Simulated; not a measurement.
**BN: single-point calculation**

- system: BN (2 atoms in the cell)
- method: DFT, PBEsol, plane waves, PAW, PAW set soft_1, no spin polarisation

The structure derives from a Materials Project entry. Figures and captions count atoms from 1; the log counts them from 0 in places.

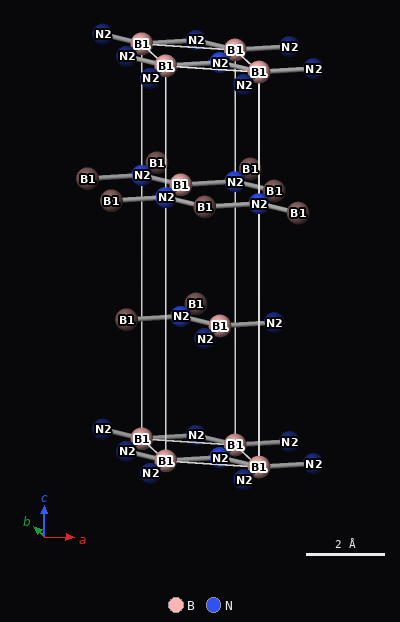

**Figure 1.** The input geometry (ball-and-stick view of the cell 3 times as large as that of the calculation, set on its symmetry axes, seen slightly off an axis; neighbours outside the cell are drawn fainter; atoms are numbered from 1 in the order of the input). Near neighbours in the crystal (not all of them lie inside the picture): B has 3 N at 1.45 Å; N has 3 B at 1.45 Å.

**The input**
```yaml
crystal:
  lattice:
    - [1.2518292464, 0.7227439524, 3.49642754]
    - [-1.2518292464, 0.7227439524, 3.49642754]
    - [0.0, -1.4454879048, 3.49642754]
  atoms:
    - { symbol: B, position: [0.9996185935, 0.9996185935, 0.9996185935] }
    - { symbol: "N", position: [0.3328144065, 0.3328144065, 0.3328144065] }
kpoints:
  mp_grid: { grid: [12, 12, 12] }
hamiltonian:
  xc: pbesol
  pseudopotentials: { kind: paw, paw: { folder: soft_1 } }
scf:
  occupations: { method: gaussian, width: 0.02 }
  initial_density: { chi_scale: 0.3 }
output:
  forces: true
  eigenvalues: true
  stress: true
```

Run on 1 thread of Arm Neoverse N1, 98 GiB of memory available, shared host.

Launched with:
```bash
dft run input.yaml --threads 1 --pin off --max-ram 2048MiB --backend cpu --events-out ev --progress --plain --runs-dir out
```

**Output**
```
Warning: [file] the record states the generating functional pbe (its physics header spells it `PBE`), which answers neither for hamiltonian.xc's functional nor for the pbesol family's — results may be inconsistent (PPs are generated against a specific XC)
Warning: [file] the record states the generating functional pbe (its physics header spells it `PBE`), which answers neither for hamiltonian.xc's functional nor for the pbesol family's — results may be inconsistent (PPs are generated against a specific XC)
basis.fft_grid_basis auto: the FFT boxes are laid along the combinations [[1, 0, -1], [0, 1, -1], [0, 0, 1]] of the cell's own vectors, 2.504, 2.504 and 3.783 Å long. The dense box has 18×18×27 points. Along the cell's own vectors, as sized, it would have 27×27×27, 2.25 times as many. Of the 6 symmetry operations that the crystal satisfies within crystal.symmetry.tolerance (time reversal apart; of a slab, those that keep its plane) the dense box along the cell's own vectors carries 6, and the one as laid loses 4 of those. basis.fft_grid_basis: typed keeps the cell's own vectors: state it where this run's energies or levels are differenced outside the engine with another run's, or held beside a run that keeps those vectors.
Engine: dft, aarch64-unknown-linux-gnu
Pseudopotentials: kind: paw
Pseudopotential: B, paw, valence charge 3, recommended cutoff 420 eV (normal), [file]
Pseudopotential: N, paw, valence charge 5, recommended cutoff 420 eV (normal), [file]
Functional definition: PBEsol
  exchange = pbesol_x
  correlation = pbesol_c
Crystal: 2 atoms, lattice volume = 18.980 Å³
Basis set: ecut = 420 eV, 371 PW (Γ), FFT grids on a1−a3, a2−a3, a3, exchange–correlation on 36×36×54 points (8 copies of the dense FFT grid, shifted against one another)
Bands: 8, of which v1, the nominal top of the filled ones, is band 4 counted from 1 (3 counted from 0)
Symmetry: 6 space group operations
Space group: R3m (ITA 160), of the structure as read, at distance tolerance 2.7e-5 Å
k-points: 189 of 1728 (time reversal used)
Non-local potential: B, projectors of the file, l = 0: 2, l = 1: 2, l = 2: 1
Non-local potential: N, projectors of the file, l = 0: 2, l = 1: 2, l = 2: 1
PAW form: soft (Blöchl's): semilocal exchange-correlation on the pseudo side does not see the compensation charge
PAW frozen core: B, regenerated for the run's functional, and the local potential with it (the file was generated under x = pbe(κ = 0.804, μ = 0.2195149727645171), c = pbe(β = 0.06672455060314922))
PAW frozen core: N, regenerated for the run's functional, and the local potential with it (the file was generated under x = pbe(κ = 0.804, μ = 0.2195149727645171), c = pbe(β = 0.06672455060314922))
PAW one-centre angular grid: B, 110 points (default); XC on 64 Gauss nodes
PAW one-centre angular grid: N, 110 points (default); XC on 64 Gauss nodes
Initial density: superposition of atomic densities (chi_scale 0.3, normalization cell, long waves kept (reshape's long-wave potential 0.03 eV rms))
Initial wavefunctions: pseudopotential atomic-orbital guess
Functional: x = pbesol(κ = 0.804, μ = 0.12345679012345678), c = pbesol(β = 0.046)
SCF iter   1: F=—  HF=-534.545775 eV  |F-HF|=—  |Δ(HF+E_count)|=         —  Δρ=1.06e-1  dr2=2.02e0  ethr=3.10e-3  ⟨swp⟩=4.8  Hψ=10390  notcnv=0
preconditioner: auto → none  [insulator: Δε(μ)=4.970 eV  Ē_g=19.212 eV  σ=0.020 eV  W_gap=1.00  n_scr=2 (ndim 8)  ℏωp=24.1 eV  f_vac=0.000  D(μ)=0.00/eV (n_scr^D=0)  ε∞_Penn≈2.6]
SCF iter   2: F=—  HF=-533.858497 eV  |F-HF|=—  |Δ(HF+E_count)|=   6.87e-1  Δρ=5.22e-2  dr2=2.71e-1  ethr=3.10e-3  ⟨swp⟩=2.4  Hψ=4643  notcnv=0
SCF iter   3: F=—  HF=-533.791788 eV  |F-HF|=—  |Δ(HF+E_count)|=   6.67e-2  Δρ=1.69e-2  dr2=3.62e-2  ethr=3.10e-3  ⟨swp⟩=2.2  Hψ=3256  notcnv=0
SCF iter   4: F=—  HF=-533.785554 eV  |F-HF|=—  |Δ(HF+E_count)|=   6.23e-3  Δρ=3.34e-3  dr2=8.57e-4  ethr=4.52e-4  ⟨swp⟩=2.5  Hψ=3419  notcnv=0
SCF iter   5: F=—  HF=-533.785832 eV  |F-HF|=—  |Δ(HF+E_count)|=   2.77e-4  Δρ=2.24e-4  dr2=3.62e-6  ethr=1.07e-5  ⟨swp⟩=2.8  Hψ=3059  notcnv=0
SCF iter   6: F=—  HF=-533.785828 eV  |F-HF|=—  |Δ(HF+E_count)|=   3.44e-6  Δρ=4.71e-5  dr2=1.68e-7  ethr=4.52e-8  ⟨swp⟩=2.1  Hψ=2135  notcnv=0
SCF iter   7: F=-533.785828 eV  HF=-533.785828 eV  |F-HF|=1.12e-9  |Δ(HF+E_count)|=   9.84e-8  Δρ=3.73e-6  dr2=2.08e-9  ethr=1.25e-9  ⟨swp⟩=5.0  Hψ=7634  notcnv=0
SCF 1 converged in 7 iterations: F = -533.785828 eV  dr2 = 2.08e-9
  greatest PAW one-centre occupation: 0.798 electrons in one spin orbital (limit 2), on the N atom at site 1 (counted from 0), in its partial waves of l = 0
```

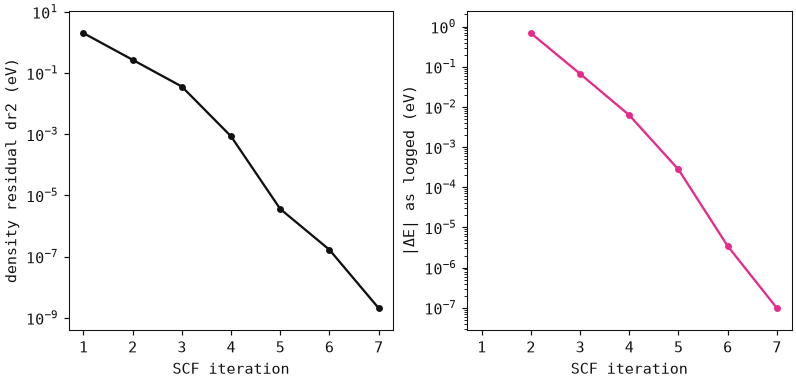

**Figure 2.** Convergence of the self-consistent field: density residual dr2 and size of the energy change against the SCF iteration. The residual falls at every step.

```
SCF converged after 7 iterations
Free energy (F): -533.785828 eV
Harris-Foulkes:  -533.785828 eV  (|F-HF|=1.12e-9)
Internal energy: -533.785828 eV  (E = F + TS)
E sigma→0 (E₀):  -533.785828 eV
Fermi energy:    6.237275 eV
--- Per-component energies (eV) ---
  E_band       = -23.913501
  E_kinetic    = 180.756205
  E_local      = -355.730138  (includes V_loc(G=0)·N_el)
  E_nonlocal   = 43.317668
  E_hartree    = 122.166115
  E_xc         = -90.975588
  E_vxc        = -112.705630  (∫ρ·V_xc dr)
  E_paw        = -199.130662  (= ΣΔE_a)
  E_vpaw       = -23.884603  (= ΣTr[D̂ρ^β])
  E_aug_tail   = 0.000877  (compensation charges beyond the density's cutoff)
  E_ewald      = -234.233115
  E_core_change = 0.042810  (= ΣΔE_core)
  E_smearing   = -0.000000  (= −TS)
  E_closure    = -0.000000  (closes the sum)
  Σ components = -533.785828   (vs F -533.785828, Δ=0.00e0)
--- Forces (eV/Å), atoms counted from 1 ---
  atom   1  B      0.00000000     0.00000000     0.00011860
  atom   2  N      0.00000000    -0.00000000    -0.00016305
  max |Σ_I F_I| component: 4.44e-5 eV/Å
--- Stress (GPa, compression-positive) ---
       -0.042526       0.000000       0.000000
        0.000000      -0.042526      -0.000000
       -0.000000      -0.000000      -0.000750
  P = ⅓ Tr σ = -0.0286 GPa (-0.286 kbar)
--- Band table (eV; the first three rows and the last of 189) ---
  k-point 0: bands = ["-13.5893", "-0.2753", "2.8332", "2.8332", "8.8985", "15.7356", "15.7356", "17.1168"]
  k-point 1: bands = ["-13.4520", "-0.1208", "2.2646", "2.5738", "9.1757", "15.6503", "16.3285", "16.6542"]
  k-point 2: bands = ["-13.0475", "0.3325", "0.8443", "1.9428", "9.9128", "15.3766", "15.5135", "17.9393"]
  k-point 188: bands = ["-13.3880", "-1.9472", "2.8212", "2.8212", "13.6590", "15.6823", "15.6823", "16.0357"]
```

**Results in brief**

| quantity | value |
| --- | --- |
| outcome | converged |
| space group (tolerance 0.01 Å) | R3m (160) |
| electrons treated | 8 |
| free energy | −533.7858 eV |
| Fermi energy | 6.237 eV |
| gap on the k-point mesh | 4.25 eV |
| pressure | −0.03 GPa |
| largest force (length of the vector) | under 0.001 eV/Å |
| wall time | 6.6 s |
| peak memory | 0.27 GiB |

**Notes**

Settings chosen away from the usual ones: scf.initial_density.chi_scale set to 0.3; basis.ecutwfc removed. The program warns: the PAW datasets were made with another functional.
